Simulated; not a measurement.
Single-point calculation of RbBr

The run: single-point calculation of RbBr (2 atoms in the cell). Method and program: DFT, PBEsol, all-electron LAPW, Dirac equation with spin-orbit coupling; levels at fixed fractional wave vectors of a strained or displaced cell.

The structure derives from a Materials Project entry. It belongs to a series of runs on one base structure; here: film at in-plane strain -0.02. Figures and captions count atoms from 1; the log counts them from 0 in places.

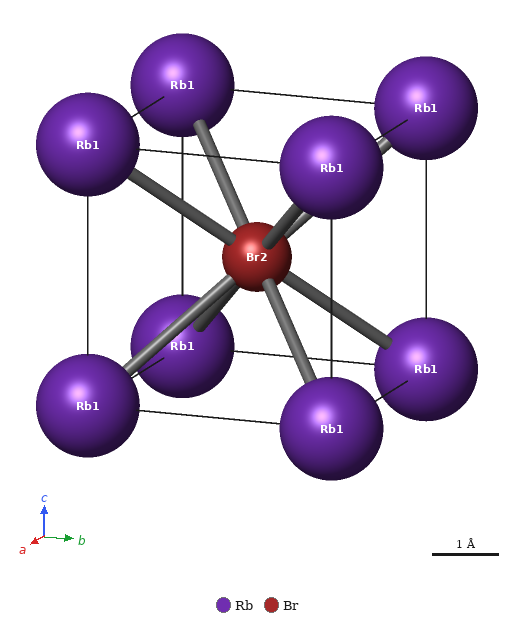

The structure as given in the input (ball-and-stick view of the cell of the calculation, seen slightly off an axis; atoms are numbered from 1 in the order of the input). Near neighbours in the crystal (not all of them lie inside the picture): Rb has 8 Br at 3.49 Å; Br has 8 Rb at 3.49 Å.

**Results in brief**

| quantity | value |
| --- | --- |
| outcome | converged |
| space group (tolerance 0.01 Å) | P4/mmm (123) |
| electrons in bands (core shells apart) | 48 |
| free energy | −151966.0250 eV |
| Fermi energy | 5.130 eV |
| gap on the k-point mesh | 4.06 eV |
| net moment of the cell | 0.00 μB |
| integrated absolute moment | 0.00 μB |
| pressure | 0.62 GPa |
| largest force (length of the vector) | under 0.001 eV/Å |
| hardware | 1 thread of Intel Xeon (Granite Rapids), 64 GiB of memory available, shared host |
| wall time | 54 s |
| peak memory | 0.5 GiB |

**Input file**
```yaml
crystal:
  lattice:
    - [3.98868731292, 0.0, 0.0]
    - [0.0, 3.98868731292, 0.0]
    - [0.0, 0.0, 4.10835419171]
  atoms:
    - { symbol: Rb, position: [0.0, 0.0, 0.0] }
    - { symbol: Br, position: [0.5, 0.5, 0.5] }
kpoints:
  mp_grid: { grid: [6, 6, 6] }
scf:
  occupations: { method: fixed }
  convergence: { dr2_threshold: 1.0e-10 }
hamiltonian:
  xc: pbesol
  pseudopotentials: { kind: all_electron, lapw: { basis_error: 0.0005 } }
magnetization:
  noncollinear: true
  spin_orbit: true
output:
  forces: true
  stress: true
  eigenstates:
    kpoints:
      - [0.0, 0.0, 0.0]
      - [0.0, 0.5, 0.5]
      - [0.5, 0.0, 0.5]
      - [0.5, 0.5, 0.0]
      - [-0.5, -0.5, -0.5]
      - [0.0, -0.5, 0.0]
      - [0.0, 0.0, -0.5]
      - [-0.5, 0.0, 0.0]
  eigenvalues: true
```

Launch command:
```bash
dft run input.yaml --threads 1 --pin off --max-ram 3072MiB --backend cpu --events-out ev --progress --plain --runs-dir out
```

**Log**
```
LAPW: plane waves up to 5.731 Å⁻¹, error target 5.0e-4 eV per atom; Dirac's equation on spinors; Br in spheres of 1.729 Å, 23 of its electrons in bands; Rb in spheres of 1.760 Å, 25 of its electrons in bands (how accurate: hamiltonian.pseudopotentials.lapw.basis_error, Limitations)
Engine: dft, x86_64-unknown-linux-gnu
Pseudopotentials: kind: all_electron
Pseudopotential: Rb, LAPW, valence charge 25, lapw/all_electron/dirac/gaussian/Rb, Dirac's equation, gaussian nucleus
Pseudopotential: Br, LAPW, valence charge 23, lapw/all_electron/dirac/gaussian/Br, Dirac's equation, gaussian nucleus
Functional definition: PBEsol
  exchange = pbesol_x
  correlation = pbesol_c
davidson cushion auto → on  (no smearing: the cushion is to keep the highest requested band from converging to the state above it; pin scf.eigensolver.cushion to override)
non-collinear run that drives no moment, with spin-orbit: no starting moment large enough to seed its density (crystal.atoms[].spin), no starting occupations that ask for one, no magnetisation constraint and no magnetic field, so the semilocal B_xc is pinned to zero
Crystal: 2 atoms, lattice volume = 65.362 Å³
Basis set: ecut = 125.1181355046718 eV, 203 PW (Γ), exchange–correlation at level 2
Bands: 58, of which v1, the nominal top of the filled ones, is band 48 counted from 1 (47 counted from 0)
Symmetry: 16 space group operations + 16 with time reversal
Magnetic group: BNS 123.340 (UNI 1000), of the structure as read, at distance tolerance 4.0e-5 Å
k-points: 40 of 216
Non-local potential: Rb, projectors of the file, none
Non-local potential: Br, projectors of the file, none
Initial density: superposition of atomic densities (chi_scale 0.1, normalization cell, long waves kept (reshape's long-wave potential 0.00 eV rms))
Initial wavefunctions: plane waves of lowest kinetic energy (no species holds an atomic orbital)
Functional: x = pbesol(κ = 0.804, μ = 0.12345679012345678), c = pbesol(β = 0.046)
iter 1 solved again at ethr=6.03e-4 eV; its pass at ethr=1.00e-1 eV (dr2=2.90e-1 eV) is discarded
SCF iter   1: F=—  HF=-151966.216994 eV  |F-HF|=—  |Δ(HF+E_count)|=         —  Δρ=1.25e-2  dr2=2.90e-1  dr2_m=0.00e0 (ungated)  ethr=6.03e-4  |M|=0.00e0 ∫|m|=0.00e0 μB  β_m=0.30  ⟨swp⟩=2.7  Hψ=13818  notcnv=0
preconditioner: auto → Resta (q_TF=auto, 2.591 Å⁻¹)  ε∞=2.5  [insulator: Δε(μ)=4.666 eV  Ē_g=13.966 eV  n_scr=18 (ndim 8)  ℏωp=17.2 eV  f_vac=0.117  ε∞_Penn≈2.5]
spin=Noncollinear: Resta preconditioning applied to the charge; magnetization (m_x, m_y, m_z) channels mix plain (no charge-response kernel on spin).
SCF iter   2: F=—  HF=-151966.077978 eV  |F-HF|=—  |Δ(HF+E_count)|=   1.39e-1  Δρ=8.70e-3  dr2=1.47e-1  dr2_m=0.00e0 (ungated)  ethr=6.03e-4  |M|=0.00e0 ∫|m|=0.00e0 μB  β_m=0.47  ⟨swp⟩=2.0  Hψ=7206  notcnv=0
SCF iter   3: F=—  HF=-151966.021696 eV  |F-HF|=—  |Δ(HF+E_count)|=   5.63e-2  Δρ=3.63e-3  dr2=2.80e-2  dr2_m=0.00e0 (ungated)  ethr=3.06e-4  |M|=0.00e0 ∫|m|=0.00e0 μB  β_m=0.67  ⟨swp⟩=2.5  Hψ=7202  notcnv=0  defer=2
iter 4 solved again at ethr=3.31e-6 eV; its pass at ethr=5.83e-5 eV (dr2=1.59e-3 eV) is discarded
SCF iter   4: F=—  HF=-151966.024513 eV  |F-HF|=—  |Δ(HF+E_count)|=         —  Δρ=8.63e-4  dr2=1.59e-3  dr2_m=0.00e0 (ungated)  ethr=3.31e-6  |M|=0.00e0 ∫|m|=0.00e0 μB  β_m=0.68  ⟨swp⟩=2.0  Hψ=12864  notcnv=0
the basis was enlarged: its passes take 498.0 KiB over the memory plan, 1 of 1 planned eigensolver slots
SCF iter   5: F=—  HF=-151966.024894 eV  |F-HF|=—  |Δ(HF+E_count)|=   3.80e-4  Δρ=2.01e-4  dr2=4.25e-5  dr2_m=0.00e0 (ungated)  ethr=3.31e-6  |M|=0.00e0 ∫|m|=0.00e0 μB  β_m=0.76  ⟨swp⟩=3.0  Hψ=7856  notcnv=0
SCF iter   6: F=—  HF=-151966.024967 eV  |F-HF|=—  |Δ(HF+E_count)|=   7.38e-5  Δρ=5.23e-5  dr2=1.69e-6  dr2_m=0.00e0 (ungated)  ethr=8.85e-8  |M|=0.00e0 ∫|m|=0.00e0 μB  β_m=0.68  ⟨swp⟩=3.6  Hψ=8264  notcnv=0
SCF iter   7: F=—  HF=-151966.024966 eV  |F-HF|=—  |Δ(HF+E_count)|=   1.01e-6  Δρ=2.84e-5  dr2=5.60e-7  dr2_m=0.00e0 (ungated)  ethr=3.53e-9  |M|=0.00e0 ∫|m|=0.00e0 μB  β_m=0.81  ⟨swp⟩=3.0  Hψ=7854  notcnv=0
SCF iter   8: F=—  HF=-151966.024967 eV  |F-HF|=—  |Δ(HF+E_count)|=   9.25e-7  Δρ=7.87e-6  dr2=6.40e-8  dr2_m=0.00e0 (ungated)  ethr=1.17e-9  |M|=0.00e0 ∫|m|=0.00e0 μB  β_m=0.91  ⟨swp⟩=3.0  Hψ=8058  notcnv=0
SCF iter   9: F=—  HF=-151966.024967 eV  |F-HF|=—  |Δ(HF+E_count)|=   7.25e-8  Δρ=1.11e-6  dr2=1.45e-9  dr2_m=0.00e0 (ungated)  ethr=1.33e-10  |M|=0.00e0 ∫|m|=0.00e0 μB  β_m=0.95  ⟨swp⟩=3.0  Hψ=8148  notcnv=0
SCF iter  10: F=-151966.024967 eV  HF=-151966.024967 eV  |F-HF|=8.73e-11  |Δ(HF+E_count)|=  6.98e-10  Δρ=1.77e-7  dr2=3.23e-11  dr2_m=0.00e0 (ungated)  ethr=9.61e-12 (applied; sched 3.02e-12)  |M|=0.00e0 ∫|m|=0.00e0 μB  ⟨swp⟩=3.0  Hψ=7836  notcnv=0
SCF 1 converged in 10 iterations: F = -151966.024967 eV  dr2 = 3.23e-11
```

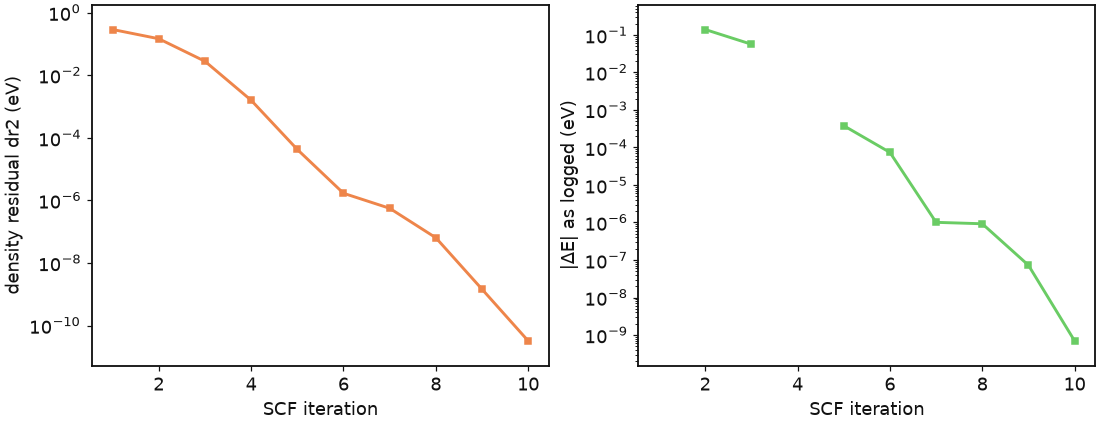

Convergence of the self-consistent field: density residual dr2 and size of the energy change against the SCF iteration. The residual falls at every step.

```
NSCF: frozen V_eff on 8 k-points
SCF converged after 10 iterations
Magnetization: |M| = 0.0000 μB,  M = (+0.0000, +0.0000, +0.0000) μB
Absolute magnetization: 0.0000 μB (∫|m|)
  site 0: m = (+0.0000, +0.0000, +0.0000) μB, |m| = 0.0000 μB  (R = 1.76 Å)
  site 1: m = (+0.0000, +0.0000, +0.0000) μB, |m| = 0.0000 μB  (R = 1.73 Å)
Free energy (F): -151966.024967 eV
Harris-Foulkes:  -151966.024967 eV  (|F-HF|=8.73e-11)
Internal energy: -151966.024967 eV  (E = F + TS)
E sigma→0 (E₀):  -151966.024967 eV
Fermi energy:    5.129901 eV
--- Per-component energies (eV) ---
  E_band       = -3742.150932
  E_kinetic    = 156060.239992
  E_xc         = -5159.679237
  E_electrostatic = -302866.585723  (all electrons and nuclei)
  E_smearing   = -0.000000  (= −TS)
  E_closure    = 0.000000  (closes the sum)
  E_atoms      = -151959.762303  (free atoms, spherical and without spin; not in F)
  Σ components = -151966.024967   (vs F -151966.024967, Δ=0.00e0)
  Basis errors (estimates in eV, not in F): energy 2.0e-4 per atom: plane waves 1.8e-4 (1.3e-4 summed), levels above the bands 0.0e0, relativity 3.1e-8, radial functions 2.1e-5, core shells 8.1e-7; eigenvalues (radial functions only) 1.5e-5; not estimated: angular momenta, meshes, grids; target (lapw.basis_error) 5.0e-4; muffin-tin radii Br 1.729 Å, Rb 1.760 Å
--- Forces (eV/Å), atoms counted from 1 ---
  atom   1  Rb     0.00000000    -0.00000000     0.00000000
  atom   2  Br     0.00000000     0.00000000    -0.00000000
  max |Σ_I F_I| component: 2.05e-30 eV/Å
--- Stress (GPa, compression-positive) ---
        0.924424       0.000000      -0.000000
        0.000000       0.924424       0.000000
       -0.000000       0.000000       0.001512
  P = ⅓ Tr σ = 0.6168 GPa (6.168 kbar)
--- Band table (eV; the first three rows and the last of 40) ---
  k-point 0: bands = ["-218.6474", "-218.6474", "-209.5199", "-209.5199", "-209.5181", "-209.5181", "-164.5809", "-164.5809", "-157.7494", "-157.7494", "-157.7455", "-157.7455", "-92.7661", "-92.7661", "-92.7642", "-92.7642", "-91.2166", "-91.2166", "-91.2145", "-91.2145", "-91.2142", "-91.2142", "-54.1111", "-54.1111", "-54.1070", "-54.1070", "-53.0264", "-53.0264", "-53.0251", "-53.0251", "-53.0213", "-53.0213", "-19.8800", "-19.8800", "-7.7137", "-7.7137", "-4.4646", "-4.4646", "-3.5873", "-3.5873", "-3.5627", "-3.5627", "4.5277", "4.5277", "5.0260", "5.0260", "5.1215", "5.1215", "9.1929", "9.1929", "10.3639", "10.3639", "10.4755", "10.4755", "15.0511", "15.0511", "15.0720", "15.0720"]
  k-point 1: bands = ["-218.6474", "-218.6474", "-209.5199", "-209.5199", "-209.5181", "-209.5181", "-164.5809", "-164.5809", "-157.7494", "-157.7494", "-157.7455", "-157.7455", "-92.7661", "-92.7661", "-92.7642", "-92.7642", "-91.2166", "-91.2166", "-91.2145", "-91.2145", "-91.2142", "-91.2142", "-54.1110", "-54.1110", "-54.1070", "-54.1070", "-53.0264", "-53.0264", "-53.0251", "-53.0251", "-53.0213", "-53.0213", "-19.8741", "-19.8741", "-7.7204", "-7.7204", "-4.4622", "-4.4622", "-3.6007", "-3.6007", "-3.5480", "-3.5480", "4.1566", "4.1566", "4.8261", "4.8261", "5.0878", "5.0878", "9.9158", "9.9158", "10.6861", "10.6861", "10.9789", "10.9789", "14.9733", "14.9733", "15.0042", "15.0042"]
  k-point 2: bands = ["-218.6474", "-218.6474", "-209.5199", "-209.5199", "-209.5181", "-209.5181", "-164.5809", "-164.5809", "-157.7494", "-157.7494", "-157.7455", "-157.7455", "-92.7661", "-92.7661", "-92.7642", "-92.7642", "-91.2166", "-91.2166", "-91.2145", "-91.2145", "-91.2142", "-91.2142", "-54.1110", "-54.1110", "-54.1070", "-54.1070", "-53.0264", "-53.0264", "-53.0251", "-53.0251", "-53.0213", "-53.0213", "-19.8623", "-19.8623", "-7.7365", "-7.7365", "-4.4553", "-4.4553", "-3.6187", "-3.6187", "-3.5183", "-3.5183", "3.4017", "3.4017", "4.7110", "4.7110", "5.0184", "5.0184", "11.2715", "11.2715", "11.3018", "11.3018", "12.3215", "12.3215", "14.5873", "14.5873", "15.0133", "15.0133"]
  k-point 39: bands = ["-218.6474", "-218.6474", "-209.5199", "-209.5199", "-209.5181", "-209.5181", "-164.5809", "-164.5809", "-157.7494", "-157.7494", "-157.7455", "-157.7455", "-92.7661", "-92.7661", "-92.7642", "-92.7642", "-91.2166", "-91.2166", "-91.2145", "-91.2145", "-91.2142", "-91.2142", "-54.1110", "-54.1110", "-54.1070", "-54.1070", "-53.0264", "-53.0264", "-53.0251", "-53.0251", "-53.0212", "-53.0212", "-19.7993", "-19.7993", "-7.3466", "-7.3466", "-4.7227", "-4.7227", "-3.8965", "-3.8965", "-3.8428", "-3.8428", "3.2383", "3.2383", "3.6044", "3.6044", "3.6415", "3.6415", "13.2132", "13.2132", "13.4482", "13.4482", "13.5306", "13.5306", "14.4498", "14.4498", "14.7554", "14.7554"]
```
